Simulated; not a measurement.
# GeH3+ (triplet): one geometry, many settings

Aim: run GeH3+ (triplet) at one geometry under a spread of methods and options, and see what each costs and gives.

Program: an electronic-structure code, Gaussian basis. Level of theory: the settings change from run to run. These are calculated values, not measurements.

19 further runs of the same task are left out: 11 that didn't finish, 8 set aside as unsound or not needed.

### 1 What is computed

The geometry is a PBE0/def2-TZVP stationary point (not a proven minimum) of the parent state, kept for this charge and spin. No spin-orbit coupling is included. The filled d shell of Ge may be among the frozen orbitals whatever the setting's name suggests; the logs give the count.

4 atoms, charge 1, spin multiplicity 3.

Atoms are counted from 1 here; the program's logs count them from 0.

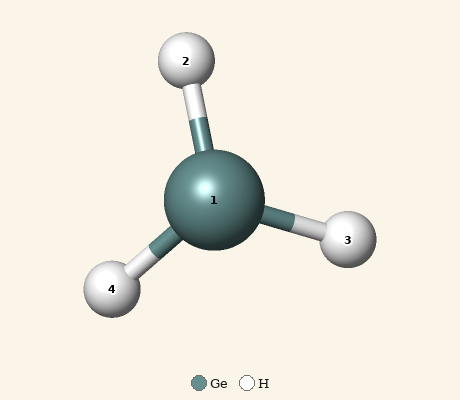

The structure; germanium teal, hydrogen white; atoms are numbered from 1 in the order of the file.

Coordinates:

```xyz
4
charge 1, multiplicity 3
Ge    0.00003    0.00000   -0.01873
H     1.46501    0.01689    0.45257
H    -0.74828    1.26109    0.44840
H    -0.71915   -1.27778    0.44884
```

### 2 CISD/6-31G

Input file in.yaml:

```yaml
crystal:
  periodic: [false, false, false]
  atoms:
    - {symbol: Ge, position_ang: [0.000034, -0.000003, -0.018730]}
    - {symbol: H, position_ang: [1.465006, 0.016889, 0.452573]}
    - {symbol: H, position_ang: [-0.748285, 1.261093, 0.448403]}
    - {symbol: H, position_ang: [-0.719150, -1.277779, 0.448837]}
basis:
  gaussian: {orbitals: 6-31G}
total_charge: 1
magnetization: {spin_polarized: false, initial_magnetization: 2}
correlation: {active_space: {ras: {orbitals: [2, 2, 17], electrons: 6, max_holes: 2, max_particles: 2}, fixed_orbitals: true}}
scf: {lower_state_search: off}
```

Run with:

```sh
$ dft run in.yaml --threads 1 --pin off --events-out ev --progress --plain --max-ram 2393MiB
```

Log:

```text
Functional definition: HF
  name "HF"
  cite "Fock, Z. Phys. 61, 126 (1930) doi:10.1007/BF01340294"
  parent pbe
  exchange = exact_x
  correlation = 0
these checks for a lower state are left out or cut short: stability, starts, cluster_reference, orbital_swaps, neighbouring_geometries, increment
346 factors; integrals over basis functions are off by at most 5.1e-4 eV
mean field evaluation 1: about -56497.6533 eV, gradient 8.3e0 eV
mean field evaluation 2: about -56497.6907 eV, gradient 8.3e0 eV
mean field evaluation 4: about -56498.3622 eV, gradient 1.5e0 eV
mean field evaluation 8: about -56498.4173 eV, gradient 3.5e-1 eV
mean field -56498.41961362 eV, -2076.2786247964 hartree, gradient 2.2e-6 eV, S^2 2.000000; 0 other end points of the search recorded, 0 dependent functions left out
reference -56498.41961362 eV, -2076.2786247964 hartree; 18, 16 occupied and 17, 19 virtual orbitals, 346 factors
state -56500.10885801 eV, -2076.3407033827 hartree
Total energy: -56500.10885801 eV, -2076.3407033827 hartree
Checks for a lower state left out: stability, starts, cluster_reference, orbital_swaps, neighbouring_geometries, increment
```

Wall time 0.36 s (1 thread of Arm Neoverse V2, shared host).

From the report: 11,831 determinants.

### 3 HF/6-31G

Input file in.yaml:

```yaml
crystal:
  periodic: [false, false, false]
  atoms:
    - {symbol: Ge, position_ang: [0.000034, -0.000003, -0.018730]}
    - {symbol: H, position_ang: [1.465006, 0.016889, 0.452573]}
    - {symbol: H, position_ang: [-0.748285, 1.261093, 0.448403]}
    - {symbol: H, position_ang: [-0.719150, -1.277779, 0.448837]}
basis:
  gaussian: {orbitals: 6-31G}
total_charge: 1
magnetization: {spin_polarized: true, initial_magnetization: 2}
hamiltonian: {xc: hf}
accuracy: high
output: {forces: true, orbitals: {seedname: orbitals}}
```

Same command.

Log:

```text
Functional definition: HF
  name "HF"
  cite "Fock, Z. Phys. 61, 126 (1930) doi:10.1007/BF01340294"
  parent pbe
  exchange = exact_x
  correlation = 0
594 factors; integrals over basis functions are off by at most 3.6e-9 eV
mean field evaluation 1: about -56497.7341 eV, gradient 7.4e0 eV
mean field evaluation 2: about -56497.7794 eV, gradient 7.5e0 eV
mean field evaluation 4: about -56498.4665 eV, gradient 1.4e0 eV
mean field evaluation 8: about -56498.4989 eV, gradient 7.1e-2 eV
mean field evaluation 16: about -56498.4918 eV, gradient 6.5e-1 eV
mean field evaluation 32: about -56498.5021 eV, gradient 1.1e-1 eV
mean field evaluation 64: about -56498.4993 eV, gradient 2.3e-2 eV
mean field evaluation 96: about -56498.4966 eV, gradient 3.1e-1 eV
mean field evaluation 128: about -56498.3559 eV, gradient 2.8e0 eV
mean field evaluation 160: about -56498.5023 eV, gradient 2.2e-6 eV
mean field -56498.50232037 eV, -2076.2816642134 hartree, gradient 9.2e-9 eV, S^2 2.010707; 4 other end points of the search recorded, 0 dependent functions left out
the calculation of the forces begins
reference -56498.50232037 eV, -2076.2816642134 hartree; 18, 16 occupied and 17, 19 virtual orbitals, 594 factors
WARN: the results are in doubt because the forces break the atoms' symmetry
Total energy: -56498.50232037 eV, -2076.2816642134 hartree
Atom 0 at     0.000034    -0.000003    -0.018730 Å, force     2.568150    -4.324339    -2.753390 eV/Å
Atom 1 at     1.465006     0.016889     0.452573 Å, force     0.056569     1.071116     0.383786 eV/Å
Atom 2 at    -0.748285     1.261093     0.448403 Å, force    -1.656853     2.789336     1.987517 eV/Å
Atom 3 at    -0.719150    -1.277779     0.448837 Å, force    -0.967867     0.463887     0.382088 eV/Å
Dipole moment:    -0.159631     0.268680     0.209714 e Å
In doubt: the forces break the atoms' symmetry
```

Wall time 1.4 s (1 thread of Arm Neoverse V2, shared host).

From the report: ⟨S²⟩ of the determinant 2.011 (pure triplet: 2.00). Mind the lines of doubt at the end of the log.

### 4 CASCI(2,4)/STO-3G

Input file in.yaml:

```yaml
crystal:
  periodic: [false, false, false]
  atoms:
    - {symbol: Ge, position_ang: [0.000034, -0.000003, -0.018730]}
    - {symbol: H, position_ang: [1.465006, 0.016889, 0.452573]}
    - {symbol: H, position_ang: [-0.748285, 1.261093, 0.448403]}
    - {symbol: H, position_ang: [-0.719150, -1.277779, 0.448837]}
basis:
  gaussian: {orbitals: STO-3G}
total_charge: 1
magnetization: {spin_polarized: false, initial_magnetization: 2}
correlation: {active_space: {window: {electrons: 2, orbitals: 4}, fixed_orbitals: true, states: [{multiplicity: 3, weights: [0.5, 1, 1]}], root: 2}}
```

Launched as before.

Log:

```text
Functional definition: HF
  name "HF"
  cite "Fock, Z. Phys. 61, 126 (1930) doi:10.1007/BF01340294"
  parent pbe
  exchange = exact_x
  correlation = 0
251 factors; integrals over basis functions are off by at most 3.4e-8 eV
mean field evaluation 1: about -55866.1759 eV, gradient 6.4e0 eV
mean field evaluation 2: about -55866.1771 eV, gradient 6.4e0 eV
mean field evaluation 4: about -55866.6305 eV, gradient 1.1e0 eV
mean field evaluation 8: about -55866.6709 eV, gradient 4.1e-3 eV
mean field evaluation 16: about -55866.5059 eV, gradient 1.0e-5 eV
mean field evaluation 32: about -55866.5898 eV, gradient 2.8e0 eV
mean field -55866.67089077 eV, -2053.0622874464 hartree, gradient 6.3e-6 eV, S^2 2.000000; 6 other end points of the search recorded, 0 dependent functions left out
reference -55866.67089077 eV, -2053.0622874464 hartree; 18, 16 occupied and 3, 5 virtual orbitals, 251 factors
state -55866.67194037 eV, -2053.0623260182 hartree
state -55857.93214050 eV, -2052.7411442971 hartree
state -55854.18836865 eV, -2052.6035632193 hartree
Total energy: -55854.18836865 eV, -2052.6035632193 hartree
```

Run time: 0.21 s. Hardware: 1 thread of Arm Neoverse V2, shared host.

From the report: 16 determinants; active occupations (of the averaged states) 1.00, 0.40, 0.40, 0.20.

### 5 MP2 on UHF/6-31G

Input file in.yaml:

```yaml
crystal:
  periodic: [false, false, false]
  atoms:
    - {symbol: Ge, position_ang: [0.000034, -0.000003, -0.018730]}
    - {symbol: H, position_ang: [1.465006, 0.016889, 0.452573]}
    - {symbol: H, position_ang: [-0.748285, 1.261093, 0.448403]}
    - {symbol: H, position_ang: [-0.719150, -1.277779, 0.448837]}
basis:
  gaussian: {orbitals: 6-31G}
total_charge: 1
magnetization: {spin_polarized: true, initial_magnetization: 2}
correlation: {method: mp2, electrons: outside_noble_gas}
scf: {lower_state_search: full}
output: {forces: true}
```

Launched as before.

Log:

```text
Functional definition: HF
  name "HF"
  cite "Fock, Z. Phys. 61, 126 (1930) doi:10.1007/BF01340294"
  parent pbe
  exchange = exact_x
  correlation = 0
346 factors; integrals over basis functions are off by at most 5.1e-4 eV
mean field evaluation 1: about -56497.7398 eV, gradient 7.4e0 eV
mean field evaluation 2: about -56497.7788 eV, gradient 7.5e0 eV
mean field evaluation 4: about -56498.4621 eV, gradient 1.4e0 eV
mean field evaluation 8: about -56498.5009 eV, gradient 1.4e-1 eV
mean field evaluation 16: about -56498.5018 eV, gradient 3.6e-3 eV
mean field evaluation 32: about -56498.4987 eV, gradient 4.5e-4 eV
mean field evaluation 64: about -56498.4988 eV, gradient 7.3e-2 eV
mean field evaluation 96: about -56498.5017 eV, gradient 1.7e-2 eV
mean field evaluation 128: about -56498.4987 eV, gradient 6.2e-4 eV
mean field evaluation 160: about -56498.5019 eV, gradient 1.5e-6 eV
mean field evaluation 192: about -56498.4987 eV, gradient 2.5e-3 eV
mean field evaluation 224: about -56498.4307 eV, gradient 7.4e-1 eV
mean field -56498.50194491 eV, -2076.2816504154 hartree, gradient 8.6e-6 eV, S^2 2.010706; 13 other end points of the search recorded, 0 dependent functions left out
14 core orbitals not correlated: weight in the atoms' cores, before any rotation towards them, 0.997 or more for the frozen orbitals, at most 0.001 for the correlated occupied ones
reference -56498.50194491 eV, -2076.2816504154 hartree; 4, 2 occupied and 17, 19 virtual orbitals, 346 factors
second order -1.08611642 eV of doubles, -0.00000000 eV of singles
the calculation of the forces begins
WARN: the results are in doubt because the forces break the atoms' symmetry
Total energy: -56499.58806133 eV, -2076.3215644576 hartree
Atom 0 at     0.000034    -0.000003    -0.018730 Å, force     2.135781     3.791272    -2.752979 eV/Å
Atom 1 at     1.465006     0.016889     0.452573 Å, force     0.388385    -1.016887     0.456194 eV/Å
Atom 2 at    -0.748285     1.261093     0.448403 Å, force    -1.071571    -0.196166     0.453226 eV/Å
Atom 3 at    -0.719150    -1.277779     0.448837 Å, force    -1.452595    -2.578219     1.843559 eV/Å
Dipole moment:    -0.136215    -0.241681     0.209342 e Å
In doubt: the forces break the atoms' symmetry
```

Run time: 1.5 s. Hardware: 1 thread of Arm Neoverse V2, shared host.

From the report: ⟨S²⟩ of the determinant 2.011 (pure triplet: 2.00). Mind the lines of doubt at the end of the log.

### 6 CASSCF(6,5)/cc-pVDZ

Input file in.yaml:

```yaml
crystal:
  periodic: [false, false, false]
  atoms:
    - {symbol: Ge, position_ang: [0.000034, -0.000003, -0.018730]}
    - {symbol: H, position_ang: [1.465006, 0.016889, 0.452573]}
    - {symbol: H, position_ang: [-0.748285, 1.261093, 0.448403]}
    - {symbol: H, position_ang: [-0.719150, -1.277779, 0.448837]}
basis:
  gaussian: {orbitals: cc-pVDZ}
total_charge: 1
magnetization: {spin_polarized: false, initial_magnetization: 2}
hamiltonian: {pseudopotentials: {relativity: none}}
correlation: {active_space: {window: {electrons: 6, orbitals: 5}}}
accuracy: high
```

The command is unchanged.

Log:

```text
Functional definition: HF
  name "HF"
  cite "Fock, Z. Phys. 61, 126 (1930) doi:10.1007/BF01340294"
  parent pbe
  exchange = exact_x
  correlation = 0
878 factors; integrals over basis functions are off by at most 4.4e-9 eV
mean field evaluation 1: about -56506.3933 eV, gradient 8.7e0 eV
mean field evaluation 2: about -56506.4014 eV, gradient 8.7e0 eV
mean field evaluation 4: about -56507.1894 eV, gradient 1.7e0 eV
mean field evaluation 8: about -56507.2636 eV, gradient 6.0e-4 eV
mean field evaluation 16: about -56507.0214 eV, gradient 3.1e-2 eV
mean field evaluation 32: about -56507.2636 eV, gradient 3.0e-5 eV
mean field -56507.26362610 eV, -2076.6036362602 hartree, gradient 7.8e-8 eV, S^2 2.000000; 4 other end points of the search recorded, 0 dependent functions left out
reference -56507.26362610 eV, -2076.6036362602 hartree; 18, 16 occupied and 24, 26 virtual orbitals, 878 factors
state -56507.79439061 eV, -2076.6231414964 hartree
Total energy: -56507.79439061 eV, -2076.6231414964 hartree
```

Wall time 3.5 s (1 thread of Arm Neoverse V2, shared host).

From the report: 100 determinants; active occupations 2.00, 1.96, 1.00, 1.00, 0.03.

### 7 CCSD(T) on UHF/6-31G

Input file in.yaml:

```yaml
crystal:
  periodic: [false, false, false]
  atoms:
    - {symbol: Ge, position_ang: [0.000034, -0.000003, -0.018730]}
    - {symbol: H, position_ang: [1.465006, 0.016889, 0.452573]}
    - {symbol: H, position_ang: [-0.748285, 1.261093, 0.448403]}
    - {symbol: H, position_ang: [-0.719150, -1.277779, 0.448837]}
basis:
  gaussian: {orbitals: 6-31G}
total_charge: 1
magnetization: {spin_polarized: true, initial_magnetization: 2}
correlation: {method: ccsd_t, electrons: all}
accuracy: high
scf: {omitted_lower_state_checks: [cluster_reference]}
```

The command is unchanged.

Log:

```text
Functional definition: HF
  name "HF"
  cite "Fock, Z. Phys. 61, 126 (1930) doi:10.1007/BF01340294"
  parent pbe
  exchange = exact_x
  correlation = 0
these checks for a lower state are left out or cut short: cluster_reference
594 factors; integrals over basis functions are off by at most 3.6e-9 eV
mean field evaluation 1: about -56497.7341 eV, gradient 7.4e0 eV
mean field evaluation 2: about -56497.7794 eV, gradient 7.5e0 eV
mean field evaluation 4: about -56498.4665 eV, gradient 1.4e0 eV
mean field evaluation 8: about -56498.4989 eV, gradient 7.1e-2 eV
mean field evaluation 16: about -56498.4918 eV, gradient 6.5e-1 eV
mean field evaluation 32: about -56498.5021 eV, gradient 1.1e-1 eV
mean field evaluation 64: about -56498.5023 eV, gradient 9.8e-9 eV
mean field evaluation 96: about -56498.4310 eV, gradient 1.9e0 eV
mean field -56498.50232037 eV, -2076.2816642134 hartree, gradient 9.2e-9 eV, S^2 2.010707; 7 other end points of the search recorded, 0 dependent functions left out
reference -56498.50232037 eV, -2076.2816642134 hartree; 18, 16 occupied and 17, 19 virtual orbitals, 594 factors
second order -6.78794231 eV of doubles, -0.00000000 eV of singles
cycle   1  -6.38362259 eV  change    4.0e-1 eV  update   6.5e-2
cycle   2  -6.70992378 eV  change   -3.3e-1 eV  update   3.1e-2
cycle   3  -6.74075957 eV  change   -3.1e-2 eV  update   1.7e-2
cycle   4  -6.74183993 eV  change   -1.1e-3 eV  update   8.1e-3
cycle   5  -6.75345079 eV  change   -1.2e-2 eV  update   3.1e-3
cycle   6  -6.75343051 eV  change    2.0e-5 eV  update   1.1e-3
cycle   7  -6.75279164 eV  change    6.4e-4 eV  update   3.3e-4
cycle   8  -6.75304617 eV  change   -2.5e-4 eV  update   1.1e-4
cycle   9  -6.75302521 eV  change    2.1e-5 eV  update   4.1e-5
cycle  10  -6.75301321 eV  change    1.2e-5 eV  update   1.6e-5
cycle  11  -6.75302229 eV  change   -9.1e-6 eV  update   5.8e-6
cycle  12  -6.75301474 eV  change    7.5e-6 eV  update   2.0e-6
cycle  13  -6.75301779 eV  change   -3.1e-6 eV  update   7.0e-7
cycle  14  -6.75301708 eV  change    7.1e-7 eV  update   3.0e-7
cycle  15  -6.75301698 eV  change    1.1e-7 eV  update   1.8e-7
cycle  16  -6.75301691 eV  change    7.2e-8 eV  update   1.5e-7
cycle  17  -6.75301691 eV  change   -9.2e-9 eV  update   1.4e-7
cycle  18  -6.75301650 eV  change    4.2e-7 eV  update   1.7e-7
cycle  19  -6.75301643 eV  change    6.7e-8 eV  update   1.4e-7
cycle  20  -6.75301638 eV  change    4.8e-8 eV  update   1.4e-7
cycle  21  -6.75301636 eV  change    2.3e-8 eV  update   1.4e-7
cycle  22  -6.75301633 eV  change    2.8e-8 eV  update   1.3e-7
cycle  23  -6.75301626 eV  change    7.6e-8 eV  update   1.2e-7
cycle  24  -6.75301634 eV  change   -8.0e-8 eV  update   7.8e-8
cycle  25  -6.75301632 eV  change    1.4e-8 eV  update   2.9e-8
cycle  26  -6.75301634 eV  change   -2.2e-8 eV  update   1.1e-8
cycle  27  -6.75301634 eV  change    3.1e-9 eV  update   4.1e-9
perturbative correction -0.10440637 eV, -0.0038368635 hartree
Total energy: -56505.35974309 eV, -2076.5336698500 hartree
Checks for a lower state left out: cluster_reference
```

Wall time 4.9 s (1 thread of Arm Neoverse V2, shared host).

From the report: ⟨S²⟩ of the determinant 2.011 (pure triplet: 2.00); correlation -6.8574 eV; T1 0.011; largest double amplitude 0.07.

### 8 All runs side by side

Where basis and cores are those of an earlier FCI/6-31G run (-56500.1836 eV), and the state is the same kind, the miss against it is given. † marks a result that the program doubts.

| level | correlated | functions | energy (eV) | from FCI (meV) | time |
| --- | --- | --- | --- | --- | --- |
| CISD/6-31G | outside noble gas | 35 | -56500.1089 | 74.8 | 0.36 s |
| HF/6-31G † |  | 35 | -56498.5023 | 1681.3 | 1.4 s |
| CASCI(2,4)/STO-3G (excited root 2 of an average) |  | 21 | -55854.1884 |  | 0.21 s |
| MP2 on UHF/6-31G † | outside noble gas | 35 | -56499.5881 | 595.6 | 1.5 s |
| CASSCF(6,5)/cc-pVDZ |  | 42 | -56507.7944 |  | 3.5 s |
| CCSD(T) on UHF/6-31G | all | 35 | -56505.3597 |  | 4.9 s |

### 9 Results

| quantity | value |
| --- | --- |
| runs | 6 |
| quickest | CASCI(2,4)/STO-3G (excited root 2 of an average), 0.21 s |
| slowest | CCSD(T) on UHF/6-31G, 4.9 s |

In words: Total energies in different bases, with other cores or another treatment of relativity can't be set against each other. CCSD(T) on UHF/6-31G took 23 times as long as CASCI(2,4)/STO-3G (excited root 2 of an average); the jobs differ in more than the method. Among the correlated runs with a miss given, it spans +75 to +596 meV. Hartree-Fock, CASSCF and CASCI lack dynamic correlation by design.
